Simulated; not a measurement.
# Molecular dynamics, with input and output: C₆H₁₆GeO (part 1 of 2)

C₆H₁₆GeO (GeMe3(OiPr)), computed with RKS r2SCAN-d3bj/6-31G*.

The geometry comes from this level: PBE-D4/def2-SVP. Figures and captions count atoms from 1; the log counts them from 0 in places.

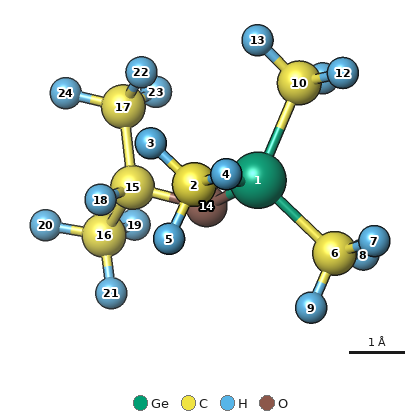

*The starting structure (ball-and-stick view, seen at a tilt; atoms are numbered from 1 in the order of the input). Sticks mark near contacts.*

Bond lengths as drawn: C–C 1.53 Å, C–Ge 1.96 to 1.97 Å, C–H 1.11 to 1.12 Å, C–O 1.42 Å and Ge–O 1.82 Å.

**Input file**
```yaml
crystal:
  periodic: [false, false, false]
  atoms:
    - {symbol: Ge, position_ang: [0.956474, 0.771625, -0.046306]}
    - {symbol: C, position_ang: [1.050393, 0.813458, 1.918759]}
    - {symbol: H, position_ang: [0.043162, 0.915089, 2.368710]}
    - {symbol: H, position_ang: [1.663107, 1.678143, 2.245313]}
    - {symbol: H, position_ang: [1.519523, -0.112992, 2.304923]}
    - {symbol: C, position_ang: [2.715406, 0.561191, -0.877825]}
    - {symbol: H, position_ang: [3.330821, 1.471773, -0.733715]}
    - {symbol: H, position_ang: [2.596487, 0.382246, -1.964750]}
    - {symbol: H, position_ang: [3.247678, -0.303992, -0.436919]}
    - {symbol: C, position_ang: [0.029125, 2.352121, -0.766431]}
    - {symbol: H, position_ang: [-0.238806, 2.176583, -1.827512]}
    - {symbol: H, position_ang: [0.689575, 3.241589, -0.712887]}
    - {symbol: H, position_ang: [-0.898607, 2.569960, -0.202147]}
    - {symbol: O, position_ang: [0.091506, -0.742108, -0.565549]}
    - {symbol: C, position_ang: [-1.007686, -1.294745, 0.146601]}
    - {symbol: C, position_ang: [-1.198100, -2.722619, -0.364370]}
    - {symbol: C, position_ang: [-2.278182, -0.453391, -0.019813]}
    - {symbol: H, position_ang: [-0.771942, -1.348659, 1.241013]}
    - {symbol: H, position_ang: [-1.434186, -2.707235, -1.448695]}
    - {symbol: H, position_ang: [-2.021993, -3.238684, 0.169510]}
    - {symbol: H, position_ang: [-0.266180, -3.305784, -0.227771]}
    - {symbol: H, position_ang: [-2.149810, 0.563947, 0.403730]}
    - {symbol: H, position_ang: [-2.524325, -0.345165, -1.096780]}
    - {symbol: H, position_ang: [-3.143461, -0.922330, 0.492911]}
basis:
  gaussian: {orbitals: "6-31G*"}
hamiltonian: {xc: {name: r2SCAN}, dispersion: d3bj}
md: {timestep: 0.5 fs, n_steps: 15, ensemble: nvt_nose_hoover, temperature: 1000, initial_velocities: maxwell_boltzmann, seed: 466}
scf: {omitted_lower_state_checks: [starts]}
```

Run as:
```bash
dft run in.yaml --threads 2 --pin off --events-out ev --progress --plain --max-ram 31744MiB --backend cuda --devices 0, --max-vram 18GiB
```

**What the program printed**
```
Warning: the engine holds no damping parameters fitted to this dispersion correction and functional, so the run takes those fitted to r2scan beside the three-body term, which d3bj leaves out (hamiltonian.dispersion, under Limitations)
Functional definition: r2SCAN
  name "r2SCAN"
  cite "Furness, Kaplan, Ning, Perdew & Sun, J. Phys. Chem. Lett. 11, 8208 (2020) doi:10.1021/acs.jpclett.0c02405"
  cite "Furness, Kaplan, Ning, Perdew & Sun, J. Phys. Chem. Lett. 11, 9248 (2020) doi:10.1021/acs.jpclett.0c03077"
  parent r2scan
  parameter k0 = 0.174
  parameter k1 = 0.065
  parameter a1 = 4.9479
  exchange = r2scan_x(k0 = k0, k1 = k1, a1 = a1)
  correlation = r2scan_c
these checks for a lower state are left out or cut short: starts
2212 factors; their error is unknown
mean field evaluation 1: about -65017.2360 eV, gradient 9.3e1 eV
mean field evaluation 2: about -64999.1742 eV, gradient 1.3e2 eV
mean field evaluation 4: about -65036.3526 eV, gradient 5.2e0 eV
mean field evaluation 8: about -65036.4161 eV, gradient 4.8e-1 eV
mean field evaluation 16: about -65036.2882 eV, gradient 4.3e-4 eV
mean field -65036.28823548 eV, -2390.0395094744 hartree, gradient 7.6e-6 eV, S^2 0.000000; 0 other end points of the search recorded, 0 dependent functions left out
the calculation of the forces begins
reference -65036.28824671 eV, -2390.0395098872 hartree; 46, 46 occupied and 126, 126 virtual orbitals, 2212 factors
md step     0: t =     0.00 fs  T =  1000.0 K  F+E_penalty+E_count = -65036.47079196 eV  E_kin = 2.843720 eV  conserved = -65033.62707199 eV  (31 SCF iters)
these checks for a lower state are left out or cut short: starts, cluster_reference, orbital_swaps, neighbouring_geometries, increment
2212 factors; their error is unknown
mean field -65036.22017101 eV, -2390.0370081512 hartree, gradient 2.4e-5 eV, S^2 0.000000; 0 other end points of the search recorded, 0 dependent functions left out
[... from here on the field's lines of each further geometry are left out, up to the last ...]
md step     1: t =     0.50 fs  T =   976.5 K  F+E_penalty+E_count = -65036.40247386 eV  E_kin = 2.776842 eV  conserved = -65033.62563213 eV  (30 SCF iters)
md step     2: t =     1.00 fs  T =   920.1 K  F+E_penalty+E_count = -65036.23967189 eV  E_kin = 2.616486 eV  conserved = -65033.62319050 eV  (30 SCF iters)
md step     3: t =     1.50 fs  T =   843.8 K  F+E_penalty+E_count = -65036.01989583 eV  E_kin = 2.399646 eV  conserved = -65033.62026845 eV  (31 SCF iters)
md step     4: t =     2.00 fs  T =   763.6 K  F+E_penalty+E_count = -65035.78878969 eV  E_kin = 2.171379 eV  conserved = -65033.61745997 eV  (31 SCF iters)
md step     5: t =     2.50 fs  T =   694.5 K  F+E_penalty+E_count = -65035.59027793 eV  E_kin = 1.974927 eV  conserved = -65033.61545147 eV  (30 SCF iters)
md step     6: t =     3.00 fs  T =   647.4 K  F+E_penalty+E_count = -65035.45573872 eV  E_kin = 1.841144 eV  conserved = -65033.61477214 eV  (30 SCF iters)
md step     7: t =     3.50 fs  T =   626.2 K  F+E_penalty+E_count = -65035.39586346 eV  E_kin = 1.780645 eV  conserved = -65033.61550071 eV  (31 SCF iters)
md step     8: t =     4.00 fs  T =   626.8 K  F+E_penalty+E_count = -65035.39936360 eV  E_kin = 1.782536 eV  conserved = -65033.61724653 eV  (30 SCF iters)
md step     9: t =     4.50 fs  T =   640.0 K  F+E_penalty+E_count = -65035.43884122 eV  E_kin = 1.820017 eV  conserved = -65033.61941402 eV  (30 SCF iters)
md step    10: t =     5.00 fs  T =   653.9 K  F+E_penalty+E_count = -65035.48010407 eV  E_kin = 1.859442 eV  conserved = -65033.62145969 eV  (30 SCF iters)
md step    11: t =     5.50 fs  T =   657.3 K  F+E_penalty+E_count = -65035.49110630 eV  E_kin = 1.869206 eV  conserved = -65033.62294164 eV  (30 SCF iters)
md step    12: t =     6.00 fs  T =   642.6 K  F+E_penalty+E_count = -65035.44951086 eV  E_kin = 1.827403 eV  conserved = -65033.62342166 eV  (30 SCF iters)
md step    13: t =     6.50 fs  T =   608.0 K  F+E_penalty+E_count = -65035.34985279 eV  E_kin = 1.729006 eV  conserved = -65033.62245491 eV  (31 SCF iters)
md step    14: t =     7.00 fs  T =   559.8 K  F+E_penalty+E_count = -65035.20998336 eV  E_kin = 1.592028 eV  conserved = -65033.61987132 eV  (30 SCF iters)
the calculation of the forces begins
reference -65034.89248777 eV, -2389.9882166923 hartree; 46, 46 occupied and 126, 126 virtual orbitals, 2212 factors
these checks for a lower state are left out or cut short: starts
2212 factors; their error is unknown
mean field evaluation 128: about -65035.0060 eV, gradient 4.7e-1 eV
mean field -65034.89247651 eV, -2389.9882162783 hartree, gradient 3.9e-5 eV, S^2 0.000000; 0 other end points of the search recorded, 0 dependent functions left out
the calculation of the forces begins
reference -65034.89248777 eV, -2389.9882166923 hartree; 46, 46 occupied and 126, 126 virtual orbitals, 2212 factors
md step    15: t =     7.50 fs  T =   512.9 K  F+E_penalty+E_count = -65035.07253690 eV  E_kin = 1.458495 eV  conserved = -65033.61627473 eV  (13 SCF iters)
```

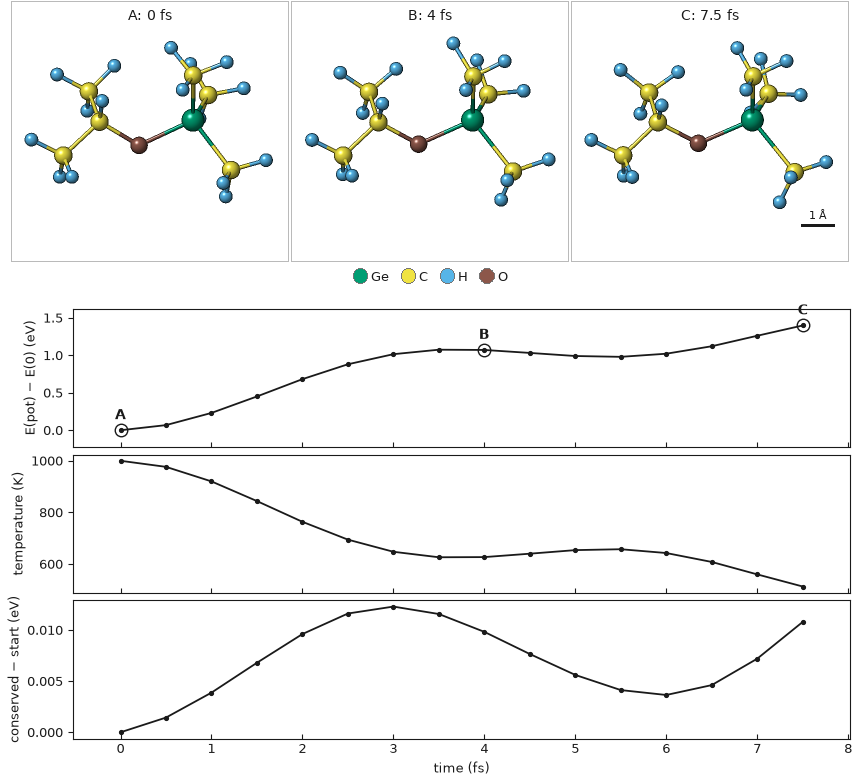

*Frames of the molecular dynamics (ball-and-stick, seen at a tilt) above the curves, on which the letters mark them.*

The trajectory kept here has 16 frames over 7.5 fs. The temperature starts at 1000 K, ranges from 513 to 1000 K and averages 613 K over the second half. The potential energy ends 1.398 eV above its first value. The conserved quantity stays within 0.012 eV. After an unweighted best fit of the last frame on the first, the root-mean-square displacement is 0.21 Å, and H12 has moved furthest (0.49 Å).

```
Total energy: -65035.07254817 eV, -2389.9948337898 hartree
Atom 0 at     0.950755     0.751158    -0.024995 Å, force     1.026650     1.519583    -1.540298 eV/Å
Atom 1 at     1.070949     0.799258     1.888472 Å, force     3.626848     0.710893     0.243894 eV/Å
Atom 2 at     0.199352     1.032375     2.362456 Å, force    -3.129923    -0.228154     1.368215 eV/Å
Atom 3 at     1.666840     1.672146     2.287219 Å, force     0.043855    -0.467581    -1.015319 eV/Å
Atom 4 at     1.623091    -0.056642     2.311756 Å, force    -0.637529    -0.107699    -0.103448 eV/Å
Atom 5 at     2.845331     0.589975    -0.912212 Å, force    -2.565125    -4.069198     1.324332 eV/Å
Atom 6 at     3.284360     1.523104    -0.887914 Å, force     1.098069     2.130868    -0.609620 eV/Å
Atom 7 at     2.705555     0.009811    -1.863418 Å, force     0.306625     1.154089     0.443160 eV/Å
Atom 8 at     3.411323    -0.118553    -0.238985 Å, force    -0.386057     0.731772    -0.460769 eV/Å
Atom 9 at    -0.022373     2.426327    -0.788943 Å, force     0.579750     0.284985     1.106165 eV/Å
Atom 10 at    -0.506865     2.082358    -1.655535 Å, force    -1.257988    -0.975473    -1.187472 eV/Å
Atom 11 at     0.447135     3.324183    -1.206736 Å, force     1.245215    -0.244473     0.368924 eV/Å
Atom 12 at    -0.761852     2.896988    -0.125432 Å, force    -0.180126    -0.643947     0.221502 eV/Å
Atom 13 at     0.032283    -0.702456    -0.546684 Å, force     0.843105    -0.418019    -0.700809 eV/Å
Atom 14 at    -1.007302    -1.360302     0.170896 Å, force    -0.957715     2.459589    -1.000232 eV/Å
Atom 15 at    -1.213593    -2.711084    -0.382159 Å, force     0.729414    -0.700570    -2.243957 eV/Å
Atom 16 at    -2.276268    -0.445012    -0.068658 Å, force     0.206273    -1.719147     2.591810 eV/Å
Atom 17 at    -0.682040    -1.461840     1.181792 Å, force    -0.195993     0.270059     1.440262 eV/Å
Atom 18 at    -1.421307    -2.547890    -1.518369 Å, force     0.224266    -0.787268     1.766747 eV/Å
Atom 19 at    -2.037407    -3.223651     0.125911 Å, force    -0.048560    -0.059537    -0.195086 eV/Å
Atom 20 at    -0.260418    -3.291084    -0.253820 Å, force    -0.807253     0.181471    -0.292729 eV/Å
Atom 21 at    -2.001104     0.566368     0.236539 Å, force    -0.248600     0.232369    -0.391798 eV/Å
Atom 22 at    -2.593183    -0.567056    -1.095995 Å, force    -0.016404     0.357150    -0.387657 eV/Å
Atom 23 at    -3.102634    -0.794930     0.623876 Å, force     0.501203     0.388237    -0.745815 eV/Å
Dipole moment:    -0.004641     0.103121     0.299528 e Å
Checks for a lower state left out: starts
```

**Trajectory as extended XYZ (Å, eV, eV/Å), 9 of the 16 frames kept, from step=0 to step=15**
```
24
Properties=species:S:1:pos:R:3:forces:R:3 step=0 time_fs=0.0 energy=-65036.47079 temperature=1000.0
Ge    0.9565    0.7716   -0.0463   -0.1293  -0.0806   0.0263
C     1.0504    0.8135    1.9188    0.0251   0.0242   0.2382
H     0.0432    0.9151    2.3687    0.3672  -0.0416  -0.1669
H     1.6631    1.6781    2.2453   -0.2228  -0.3163  -0.1223
H     1.5195   -0.1130    2.3049   -0.1770   0.3412  -0.1492
C     2.7154    0.5612   -0.8778    0.2150  -0.0398  -0.1098
H     3.3308    1.4718   -0.7337   -0.2236  -0.3371  -0.0543
H     2.5965    0.3822   -1.9647    0.0370   0.0719   0.4160
H     3.2477   -0.3040   -0.4369   -0.2021   0.3241  -0.1614
C     0.0291    2.3521   -0.7664   -0.1266   0.1856  -0.0987
H    -0.2388    2.1766   -1.8275    0.1119   0.0640   0.4082
H     0.6896    3.2416   -0.7129   -0.2369  -0.3269  -0.0187
H    -0.8986    2.5700   -0.2021    0.3500  -0.0757  -0.2112
O     0.0915   -0.7421   -0.5655    0.0883   0.0866  -0.0516
C    -1.0077   -1.2947    0.1466   -0.0372  -0.0165   0.5100
C    -1.1981   -2.7226   -0.3644   -0.0080  -0.2430  -0.1874
C    -2.2782   -0.4534   -0.0198   -0.2291   0.1747  -0.1101
H    -0.7719   -1.3487    1.2410   -0.0431   0.0348  -0.3993
H    -1.4342   -2.7072   -1.4487    0.0748   0.0075   0.3908
H    -2.0220   -3.2387    0.1695    0.2842   0.2115  -0.1726
H    -0.2662   -3.3058   -0.2278   -0.3283   0.2243  -0.0372
H    -2.1498    0.5639    0.4037   -0.0058  -0.3569  -0.1439
H    -2.5243   -0.3452   -1.0968    0.0997  -0.0491   0.3800
H    -3.1435   -0.9223    0.4929    0.3167   0.1330  -0.1748
24
Properties=species:S:1:pos:R:3:forces:R:3 step=2 time_fs=1.0 energy=-65036.23967 temperature=920.1
Ge    0.9555    0.7686   -0.0432    0.0759   0.2028  -0.2220
C     1.0582    0.8099    1.9114   -1.6037   0.2105   0.9044
H     0.0074    0.9606    2.3994    1.7124  -0.5219  -0.8426
H     1.6475    1.6591    2.2593    0.1983   0.2298  -0.1231
H     1.5461   -0.0956    2.3032   -0.3109   0.0546  -0.0363
C     2.7341    0.5625   -0.8849    0.1611   1.0769   0.5791
H     3.3474    1.5192   -0.7347   -0.7756  -1.2534  -0.3818
H     2.6071    0.3158   -1.9406    0.0539   0.2473  -0.1527
H     3.2612   -0.2729   -0.4225    0.1024  -0.0562   0.1611
C     0.0227    2.3598   -0.7654   -0.2074   0.5420  -1.1914
H    -0.2812    2.1614   -1.8550    0.2960   0.1657   1.4655
H     0.6537    3.2895   -0.7902   -0.1992  -0.8259   0.1097
H    -0.8826    2.6313   -0.1863    0.2598  -0.2993  -0.2511
O     0.0827   -0.7366   -0.5622    0.2321   0.0094  -0.1984
C    -1.0071   -1.3064    0.1471   -0.0498   0.4111   1.0560
C    -1.2004   -2.7216   -0.3691   -0.0413   0.0220   0.9183
C    -2.2804   -0.4508   -0.0270    0.4653   0.0640  -0.2063
H    -0.7437   -1.3718    1.2533   -0.3267   0.1450  -0.8312
H    -1.4206   -2.6789   -1.4139   -0.2608  -0.0780  -0.9993
H    -2.0195   -3.2353    0.1650    0.1636   0.1473  -0.1479
H    -0.2819   -3.2893   -0.2310    0.1893  -0.1588   0.0118
H    -2.1271    0.5630    0.3934   -0.0548  -0.2767  -0.2927
H    -2.5388   -0.3834   -1.1089    0.1735   0.0935   0.5490
H    -3.1203   -0.8974    0.5027   -0.2535  -0.1517   0.1219
```

The run behind this (24 atoms in its input) took 50 s (wall time) on one NVIDIA H100 GPU, with 2 threads of AMD EPYC 7R13. The host and GPU were shared, and the program was a development build.
